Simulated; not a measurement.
**Geometry relaxation of Zr₇O₂ (part 1 of 3)**

System: Zr₇O₂ (slab, 18 atoms in the cell).
Method: DFT PBE, scalar-relativistic, plane waves, PAW, no spin polarisation.

The structure derives from an entry of the Crystallography Open Database. It belongs to a series of runs on one base structure; here: (1 0 0) slab, atoms relaxed. Figures and captions count atoms from 1; the log counts them from 0 in places.

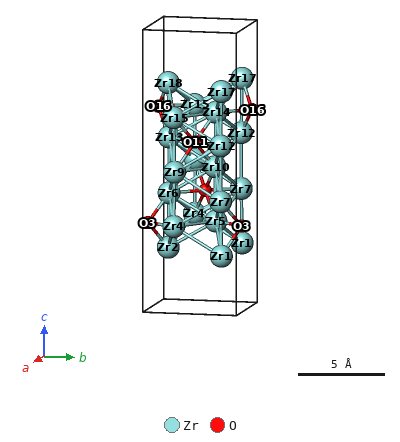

The input geometry (ball-and-stick view of the cell of the calculation, with the vacuum cut short, seen slightly off an axis; atoms are numbered from 1 in the order of the input). An atom can appear more than once, as a periodic image. Near neighbours in the periodic cell (some may lie outside the picture): Zr has 1 O at 2.28 Å and 7 Zr at 3.18 to 3.32 Å; O has 6 Zr at 2.28 Å; Zr has 2 O at 2.28 Å and 11 Zr at 3.18 to 3.32 Å; Zr has 2 O at 2.28 Å and 12 Zr at 3.18 to 3.32 Å.

### Input file
```yaml
crystal:
  lattice:
    - [5.2153518187, 0.0, 0.0]
    - [0.0, 5.6503126049, 0.0]
    - [0.0, 0.0, 24.7866285104]
  atoms:
    - { symbol: Zr, position: [0.0, 0.8393693577, 0.3025824991] }
    - { symbol: Zr, position: [0.5, 0.1606306423, 0.3025824991] }
    - { symbol: O, position: [0.75, 0.0, 0.3683883328] }
    - { symbol: Zr, position: [0.0, 0.3303153212, 0.3695799496] }
    - { symbol: Zr, position: [0.5, 0.6696846788, 0.3695799496] }
    - { symbol: Zr, position: [0.5, 0.1696846788, 0.4330025495] }
    - { symbol: Zr, position: [0.0, 0.8303153212, 0.4330025495] }
    - { symbol: O, position: [0.25, 0.5, 0.4341941664] }
    - { symbol: Zr, position: [0.0, 0.3393693577, 0.5] }
    - { symbol: Zr, position: [0.5, 0.6606306423, 0.5] }
    - { symbol: O, position: [0.75, 0.5, 0.5658058336] }
    - { symbol: Zr, position: [0.0, 0.8303153212, 0.5669974505] }
    - { symbol: Zr, position: [0.5, 0.1696846788, 0.5669974505] }
    - { symbol: Zr, position: [0.5, 0.6696846788, 0.6304200504] }
    - { symbol: Zr, position: [0.0, 0.3303153212, 0.6304200504] }
    - { symbol: O, position: [0.25, 0.0, 0.6316116672] }
    - { symbol: Zr, position: [0.0, 0.8393693577, 0.6974175009] }
    - { symbol: Zr, position: [0.5, 0.1606306423, 0.6974175009] }
basis:
  ecutwfc: 420
kpoints:
  mp_grid: { grid: [7, 6, 1] }
hamiltonian:
  xc: pbe
scf:
  occupations: { method: gaussian, width: 0.1 }
output:
  forces: true
  eigenvalues: true
relax:
  adjacent_minimum: "off"
  f_tol: 0.02
  max_steps: 60
efield:
  axis: 3
  dipole_correction: true
  ramp_width: 0.04
```

Hardware: 2 threads of Intel Xeon @ 2.50GHz (Skylake/Cascade Lake), 32 GiB of memory available, shared host.

Run as:
```bash
dft run input.yaml --threads 2 --pin off --max-ram 5120MiB --backend cpu --events-out ev --progress --plain --runs-dir out
```

### Log
```
Engine: dft, x86_64-unknown-linux-gnu
Pseudopotentials: kind: paw
Pseudopotential: Zr, paw, valence charge 12, recommended cutoff 420 eV (normal), Zr.paw
Pseudopotential: O, paw, valence charge 6, recommended cutoff 420 eV (normal), O.paw
Functional definition: PBE
  parameter kappa = 0.804
  parameter beta = 0.06672455060314922
  exchange = pbe_x(kappa = kappa, mu = beta*pi^2/3)
  correlation = pbe_c(beta = beta)
Crystal: 18 atoms, lattice volume = 730.421 Å³
Basis set: ecut = 420 eV, 14285 PW (Γ), exchange–correlation on 72×80×360 points (8 copies of the dense FFT grid, shifted against one another)
Bands: 116, of which v1, the nominal top of the filled ones, is band 96 counted from 1 (95 counted from 0)
Symmetry: 2 space group operations
k-points: 22 of 42
Non-local potential: Zr, projectors of the file, l = 0: 3, l = 1: 2, l = 2: 2, l = 3: 2
Non-local potential: O, projectors of the file, l = 0: 2, l = 1: 2, l = 2: 1
PAW form: soft (Blöchl's): semilocal exchange-correlation on the pseudo side does not see the compensation charge
PAW one-centre angular grid: Zr, 590 points (default); XC on 64 Gauss nodes
PAW one-centre angular grid: O, 110 points (default); XC on 64 Gauss nodes
Initial density: superposition of atomic densities (neutral atoms: chi_scale 0, normalization atom), corrected by the library's trained network
Initial wavefunctions: pseudopotential atomic-orbital guess
Functional: x = pbe(κ = 0.804, μ = 0.2195149727645171), c = pbe(β = 0.06672455060314922)
SCF iter   1: F=—  HF=-60848.801746 eV  |F-HF|=—  |Δ(HF+E_count)|=         —  Δρ=6.49e-3  dr2=2.16e0  ethr=1.77e-3  p=0.000 e·Å  D=9.50e-14 V/Å  ΔV_dip=-0.00 eV  dr2_dipole=6.61e-7  V_vac-E_F(+/−)=3.44/3.44 eV  ⟨swp⟩=8.2  Hψ=11661  notcnv=0
efield: sawtooth ramp at fractional position 0.9800 (placed from the atoms, in the widest stretch of the axis that holds none; the zero of the levels goes with the place), width 0.0400; the density the first Hamiltonian is built on has a dipole p = 0.000 e·Å; the dipole correction subtracts the counter field D = 9.50e-14 V/Å, which shifts the + side's vacuum level by -0.00 eV against the − side's; the planar-averaged density in the ramp window peaks in size at 9.7e-5 e/Å³
preconditioner: auto → LDOS  [metal: Δε(μ)=0.017 eV  Ē_g=4.306 eV  σ=0.100 eV  W_gap=0.10  n_scr=120 (ndim 8)  ℏωp=11.7 eV  f_vac=0.460  D(μ)=16.13/eV (n_scr^D=102)  β→1.0]
SCF iter   2: F=—  HF=-60848.760082 eV  |F-HF|=—  |Δ(HF+E_count)|=   4.17e-2  Δρ=6.98e-3  dr2=4.93e-1  ethr=1.13e-3  p=-0.000 e·Å  D=-3.47e-5 V/Å  ΔV_dip=0.00 eV  dr2_dipole=5.64e-8  V_vac-E_F(+/−)=2.98/2.98 eV  ⟨swp⟩=2.4  Hψ=4045  notcnv=0  defer=207
SCF iter   3: F=—  HF=-60848.702745 eV  |F-HF|=—  |Δ(HF+E_count)|=   5.73e-2  Δρ=2.46e-3  dr2=5.28e-2  ethr=2.57e-4  p=-0.000 e·Å  D=-1.23e-5 V/Å  ΔV_dip=0.00 eV  dr2_dipole=3.41e-9  V_vac-E_F(+/−)=3.09/3.09 eV  ⟨swp⟩=2.0  Hψ=3444  notcnv=0  defer=207
SCF iter   4: F=—  HF=-60848.695408 eV  |F-HF|=—  |Δ(HF+E_count)|=   7.34e-3  Δρ=3.35e-4  dr2=2.70e-3  ethr=2.75e-5  p=-0.000 e·Å  D=-9.37e-6 V/Å  ΔV_dip=0.00 eV  dr2_dipole=1.94e-8  V_vac-E_F(+/−)=3.03/3.03 eV  ⟨swp⟩=2.0  Hψ=3479  notcnv=0  defer=173
SCF iter   5: F=—  HF=-60848.695510 eV  |F-HF|=—  |Δ(HF+E_count)|=   1.02e-4  Δρ=2.27e-4  dr2=7.83e-4  ethr=1.40e-6  p=-0.000 e·Å  D=-3.03e-6 V/Å  ΔV_dip=0.00 eV  dr2_dipole=7.46e-9  V_vac-E_F(+/−)=2.98/2.98 eV  ⟨swp⟩=2.8  Hψ=4178  notcnv=0  defer=173
SCF iter   6: F=—  HF=-60848.695470 eV  |F-HF|=—  |Δ(HF+E_count)|=   4.00e-5  Δρ=6.66e-5  dr2=5.80e-5  ethr=4.08e-7  p=-0.000 e·Å  D=-5.09e-7 V/Å  ΔV_dip=0.00 eV  dr2_dipole=2.55e-9  V_vac-E_F(+/−)=2.97/2.97 eV  ⟨swp⟩=2.0  Hψ=4083  notcnv=0  defer=174
SCF iter   7: F=—  HF=-60848.695480 eV  |F-HF|=—  |Δ(HF+E_count)|=   1.06e-5  Δρ=4.16e-5  dr2=1.24e-5  ethr=5.21e-9  p=0.000 e·Å  D=6.85e-8 V/Å  ΔV_dip=-0.00 eV  dr2_dipole=2.88e-10  V_vac-E_F(+/−)=2.97/2.97 eV  ⟨swp⟩=19.0  Hψ=13398  notcnv=0
SCF iter   8: F=-60848.695481 eV  HF=-60848.695481 eV  |F-HF|=5.29e-7  |Δ(HF+E_count)|=   5.71e-7  Δρ=8.04e-6  dr2=6.13e-7  ethr=5.21e-9  p=0.000 e·Å  D=1.25e-7 V/Å  ΔV_dip=-0.00 eV  dr2_dipole=1.79e-12  V_vac-E_F(+/−)=2.96/2.96 eV  ⟨swp⟩=5.8  Hψ=8673  notcnv=0
SCF 1 converged in 8 iterations: F = -60848.695481 eV  dr2 = 6.13e-7
  greatest PAW one-centre occupation: 0.996 electrons in one spin orbital (limit 2), on the Zr atom at site 1 (counted from 0), in its partial waves of l = 0
relax step   1: F+E_penalty+E_count = -60848.69548144 eV  Δ(F+E_penalty+E_count) = +0.000e0 eV  max|allowed force component| = 9.416e-1 eV/Å  Δτ_max = 0.0000 Å  (8 SCF iters, dr2 threshold 1.00e-5 eV, accepted)
Initial density: handed on by an earlier stage of this run
Initial wavefunctions: those handed on with the density
iter 1 solved again at ethr=1.37e-3 eV; its pass at ethr=3.10e-3 eV (dr2=2.63e0 eV) is discarded
SCF iter   1: F=—  HF=-60849.535512 eV  |F-HF|=—  |Δ(HF+E_count)|=         —  Δρ=9.74e-3  dr2=2.76e0  ethr=1.37e-3  p=0.000 e·Å  D=1.25e-7 V/Å  ΔV_dip=-0.00 eV  dr2_dipole=3.67e-9  V_vac-E_F(+/−)=3.00/3.00 eV  ⟨swp⟩=1.0  Hψ=8579  notcnv=0  defer=91
efield: sawtooth ramp at fractional position 0.9800 (handed on by an earlier solve), width 0.0400; the density the first Hamiltonian is built on has a dipole p = 0.000 e·Å; the dipole correction subtracts the counter field D = 1.25e-7 V/Å, which shifts the + side's vacuum level by -0.00 eV against the − side's; the planar-averaged density in the ramp window peaks in size at 2.3e-6 e/Å³
preconditioner: auto → LDOS  [metal: Δε(μ)=0.009 eV  Ē_g=4.291 eV  σ=0.100 eV  W_gap=0.05  n_scr=120 (ndim 8)  ℏωp=11.7 eV  f_vac=0.474  D(μ)=16.20/eV (n_scr^D=102)  β→1.0]
SCF iter   2: F=—  HF=-60849.220584 eV  |F-HF|=—  |Δ(HF+E_count)|=   3.15e-1  Δρ=4.26e-3  dr2=3.80e-1  ethr=1.37e-3  p=-0.000 e·Å  D=-1.09e-6 V/Å  ΔV_dip=0.00 eV  dr2_dipole=1.31e-10  V_vac-E_F(+/−)=2.90/2.90 eV  ⟨swp⟩=2.6  Hψ=3196  notcnv=0  defer=91
SCF iter   3: F=—  HF=-60849.188629 eV  |F-HF|=—  |Δ(HF+E_count)|=   3.20e-2  Δρ=1.54e-3  dr2=5.18e-2  ethr=1.98e-4  p=-0.000 e·Å  D=-1.14e-6 V/Å  ΔV_dip=0.00 eV  dr2_dipole=2.27e-9  V_vac-E_F(+/−)=3.03/3.03 eV  ⟨swp⟩=2.8  Hψ=4708  notcnv=0  defer=188
SCF iter   4: F=—  HF=-60849.182581 eV  |F-HF|=—  |Δ(HF+E_count)|=   6.05e-3  Δρ=4.70e-4  dr2=2.15e-3  ethr=2.70e-5  p=-0.000 e·Å  D=-8.80e-7 V/Å  ΔV_dip=0.00 eV  dr2_dipole=1.15e-8  V_vac-E_F(+/−)=3.05/3.05 eV  ⟨swp⟩=2.7  Hψ=4639  notcnv=0  defer=218
SCF iter   5: F=—  HF=-60849.182707 eV  |F-HF|=—  |Δ(HF+E_count)|=   1.26e-4  Δρ=2.31e-4  dr2=4.09e-4  ethr=1.12e-6  p=-0.000 e·Å  D=-1.82e-7 V/Å  ΔV_dip=0.00 eV  dr2_dipole=6.95e-10  V_vac-E_F(+/−)=3.06/3.06 eV  ⟨swp⟩=2.0  Hψ=4122  notcnv=0  defer=218
SCF iter   6: F=—  HF=-60849.182695 eV  |F-HF|=—  |Δ(HF+E_count)|=   1.21e-5  Δρ=7.77e-5  dr2=5.81e-5  ethr=2.13e-7  p=0.000 e·Å  D=1.41e-7 V/Å  ΔV_dip=-0.00 eV  dr2_dipole=3.32e-11  V_vac-E_F(+/−)=3.07/3.07 eV  ⟨swp⟩=2.0  Hψ=3320  notcnv=0  defer=218
SCF iter   7: F=-60849.182697 eV  HF=-60849.182697 eV  |F-HF|=5.15e-7  |Δ(HF+E_count)|=   2.23e-6  Δρ=1.74e-5  dr2=3.72e-6  ethr=2.89e-8  p=0.000 e·Å  D=9.27e-8 V/Å  ΔV_dip=-0.00 eV  dr2_dipole=4.18e-11  V_vac-E_F(+/−)=3.07/3.07 eV  ⟨swp⟩=17.0  Hψ=11544  notcnv=0
SCF 2 converged in 7 iterations: F = -60849.182697 eV  dr2 = 3.72e-6
  greatest PAW one-centre occupation: 0.996 electrons in one spin orbital (limit 2), on the Zr atom at site 17 (counted from 0), in its partial waves of l = 0
relax step   2: F+E_penalty+E_count = -60849.18269732 eV  Δ(F+E_penalty+E_count) = -4.872e-1 eV  max|allowed force component| = 4.916e-1 eV/Å  Δτ_max = 0.1950 Å  (7 SCF iters, dr2 threshold 5.54e-5 eV, accepted)
iter 1 solved again at ethr=2.03e-3 eV; its pass at ethr=3.10e-3 eV (dr2=3.90e0 eV) is discarded
SCF iter   1: F=—  HF=-60849.431980 eV  |F-HF|=—  |Δ(HF+E_count)|=         —  Δρ=6.10e-3  dr2=3.89e0  ethr=2.03e-3  p=0.000 e·Å  D=9.27e-8 V/Å  ΔV_dip=-0.00 eV  dr2_dipole=6.00e-10  V_vac-E_F(+/−)=3.04/3.04 eV  ⟨swp⟩=1.1  Hψ=7602  notcnv=0  defer=211
efield: sawtooth ramp at fractional position 0.9800 (handed on by an earlier solve), width 0.0400; the density the first Hamiltonian is built on has a dipole p = 0.000 e·Å; the dipole correction subtracts the counter field D = 9.27e-8 V/Å, which shifts the + side's vacuum level by -0.00 eV against the − side's; the planar-averaged density in the ramp window peaks in size at 1.0e-6 e/Å³
preconditioner: auto → LDOS  [metal: Δε(μ)=0.004 eV  Ē_g=4.294 eV  σ=0.100 eV  W_gap=0.02  n_scr=120 (ndim 8)  ℏωp=11.7 eV  f_vac=0.472  D(μ)=12.90/eV (n_scr^D=78)  β→1.0]
SCF iter   2: F=—  HF=-60849.306235 eV  |F-HF|=—  |Δ(HF+E_count)|=   1.26e-1  Δρ=2.68e-3  dr2=4.00e-1  ethr=2.03e-3  p=-0.000 e·Å  D=-3.31e-7 V/Å  ΔV_dip=0.00 eV  dr2_dipole=1.52e-9  V_vac-E_F(+/−)=2.96/2.96 eV  ⟨swp⟩=2.8  Hψ=2883  notcnv=0  defer=211
SCF iter   3: F=—  HF=-60849.291772 eV  |F-HF|=—  |Δ(HF+E_count)|=   1.45e-2  Δρ=9.77e-4  dr2=3.12e-2  ethr=2.09e-4  p=-0.000 e·Å  D=-1.45e-8 V/Å  ΔV_dip=0.00 eV  dr2_dipole=3.51e-11  V_vac-E_F(+/−)=3.04/3.04 eV  ⟨swp⟩=2.0  Hψ=2879  notcnv=0  defer=210
SCF iter   4: F=—  HF=-60849.289963 eV  |F-HF|=—  |Δ(HF+E_count)|=   1.81e-3  Δρ=4.00e-4  dr2=1.21e-3  ethr=1.62e-5  p=-0.000 e·Å  D=-6.59e-8 V/Å  ΔV_dip=0.00 eV  dr2_dipole=2.58e-12  V_vac-E_F(+/−)=3.04/3.04 eV  ⟨swp⟩=2.0  Hψ=3484  notcnv=0  defer=210
SCF iter   5: F=—  HF=-60849.289542 eV  |F-HF|=—  |Δ(HF+E_count)|=   4.21e-4  Δρ=1.53e-4  dr2=1.84e-4  ethr=6.28e-7  p=-0.000 e·Å  D=-9.22e-8 V/Å  ΔV_dip=0.00 eV  dr2_dipole=1.39e-11  V_vac-E_F(+/−)=3.05/3.05 eV  ⟨swp⟩=2.0  Hψ=3282  notcnv=0  defer=210
SCF iter   6: F=-60849.289535 eV  HF=-60849.289532 eV  |F-HF|=2.86e-6  |Δ(HF+E_count)|=   9.55e-6  Δρ=2.83e-5  dr2=1.07e-5  ethr=7.87e-9  p=-0.000 e·Å  D=-8.06e-8 V/Å  ΔV_dip=0.00 eV  dr2_dipole=3.36e-15  V_vac-E_F(+/−)=3.05/3.05 eV  ⟨swp⟩=16.0  Hψ=14103  notcnv=0
SCF 3 converged in 6 iterations: F = -60849.289535 eV  dr2 = 1.07e-5
relax step   3: F+E_penalty+E_count = -60849.28953535 eV  Δ(F+E_penalty+E_count) = -1.068e-1 eV  max|allowed force component| = 1.957e-1 eV/Å  Δτ_max = 0.0785 Å  (6 SCF iters, dr2 threshold 1.51e-5 eV, accepted)
iter 1 solved again at ethr=1.09e-3 eV; its pass at ethr=3.10e-3 eV (dr2=2.08e0 eV) is discarded
SCF iter   1: F=—  HF=-60849.352152 eV  |F-HF|=—  |Δ(HF+E_count)|=         —  Δρ=4.60e-3  dr2=2.05e0  ethr=1.09e-3  p=-0.000 e·Å  D=-8.06e-8 V/Å  ΔV_dip=0.00 eV  dr2_dipole=1.42e-10  V_vac-E_F(+/−)=3.07/3.07 eV  ⟨swp⟩=1.0  Hψ=7387  notcnv=0  defer=205
efield: sawtooth ramp at fractional position 0.9800 (handed on by an earlier solve), width 0.0400; the density the first Hamiltonian is built on has a dipole p = -0.000 e·Å; the dipole correction subtracts the counter field D = -8.06e-8 V/Å, which shifts the + side's vacuum level by +0.00 eV against the − side's; the planar-averaged density in the ramp window peaks in size at 1.5e-6 e/Å³
preconditioner: auto → LDOS  [metal: Δε(μ)=0.015 eV  Ē_g=4.234 eV  σ=0.100 eV  W_gap=0.09  n_scr=120 (ndim 8)  ℏωp=11.7 eV  f_vac=0.469  D(μ)=16.78/eV (n_scr^D=104)  β→1.0]
SCF iter   2: F=—  HF=-60849.277243 eV  |F-HF|=—  |Δ(HF+E_count)|=   7.49e-2  Δρ=1.69e-3  dr2=7.33e-2  ethr=1.07e-3  p=-0.000 e·Å  D=-3.29e-7 V/Å  ΔV_dip=0.00 eV  dr2_dipole=1.20e-12  V_vac-E_F(+/−)=3.12/3.12 eV  ⟨swp⟩=2.0  Hψ=2614  notcnv=0  defer=205
SCF iter   3: F=—  HF=-60849.273529 eV  |F-HF|=—  |Δ(HF+E_count)|=   3.71e-3  Δρ=6.75e-4  dr2=1.19e-2  ethr=3.82e-5  p=-0.000 e·Å  D=-1.68e-7 V/Å  ΔV_dip=0.00 eV  dr2_dipole=3.57e-12  V_vac-E_F(+/−)=3.09/3.09 eV  ⟨swp⟩=2.3  Hψ=3600  notcnv=0  defer=205
SCF iter   4: F=—  HF=-60849.272196 eV  |F-HF|=—  |Δ(HF+E_count)|=   1.33e-3  Δρ=1.66e-4  dr2=3.37e-4  ethr=6.18e-6  p=-0.000 e·Å  D=-6.31e-8 V/Å  ΔV_dip=0.00 eV  dr2_dipole=7.84e-11  V_vac-E_F(+/−)=3.09/3.09 eV  ⟨swp⟩=2.2  Hψ=3490  notcnv=0  defer=205
SCF iter   5: F=—  HF=-60849.271900 eV  |F-HF|=—  |Δ(HF+E_count)|=   2.96e-4  Δρ=8.93e-5  dr2=5.78e-5  ethr=1.75e-7  p=-0.000 e·Å  D=-1.25e-9 V/Å  ΔV_dip=0.00 eV  dr2_dipole=3.14e-13  V_vac-E_F(+/−)=3.09/3.09 eV  ⟨swp⟩=2.6  Hψ=3736  notcnv=0  defer=205
SCF iter   6: F=—  HF=-60849.271896 eV  |F-HF|=—  |Δ(HF+E_count)|=   3.88e-6  Δρ=2.38e-5  dr2=6.20e-6  ethr=3.01e-8  p=0.000 e·Å  D=1.35e-8 V/Å  ΔV_dip=-0.00 eV  dr2_dipole=1.79e-12  V_vac-E_F(+/−)=3.09/3.09 eV  ⟨swp⟩=2.5  Hψ=3323  notcnv=0  defer=205
SCF iter   7: F=-60849.271897 eV  HF=-60849.271897 eV  |F-HF|=1.32e-7  |Δ(HF+E_count)|=   1.12e-6  Δρ=6.74e-6  dr2=4.32e-7  ethr=3.16e-9  p=0.000 e·Å  D=1.77e-8 V/Å  ΔV_dip=-0.00 eV  dr2_dipole=1.55e-13  V_vac-E_F(+/−)=3.09/3.09 eV  ⟨swp⟩=15.2  Hψ=11159  notcnv=0
SCF 4 converged in 7 iterations: F = -60849.271897 eV  dr2 = 4.32e-7
relax step   4: F+E_penalty+E_count = -60849.27189704 eV  Δ(F+E_penalty+E_count) = +1.764e-2 eV  max|allowed force component| = 2.093e-1 eV/Å  Δτ_max = 0.0617 Å  (7 SCF iters, dr2 threshold 6.08e-6 eV, rejected (line search))
iter 1 solved again at ethr=5.76e-4 eV; its pass at ethr=3.10e-3 eV (dr2=1.11e0 eV) is discarded
```

Run time: the PBE relaxation behind this (18 atoms in its input) needed 15 min on 2 threads of Intel Xeon Platinum 8259CL (Skylake/Cascade Lake). The machine was shared with other jobs. The program was a development build.
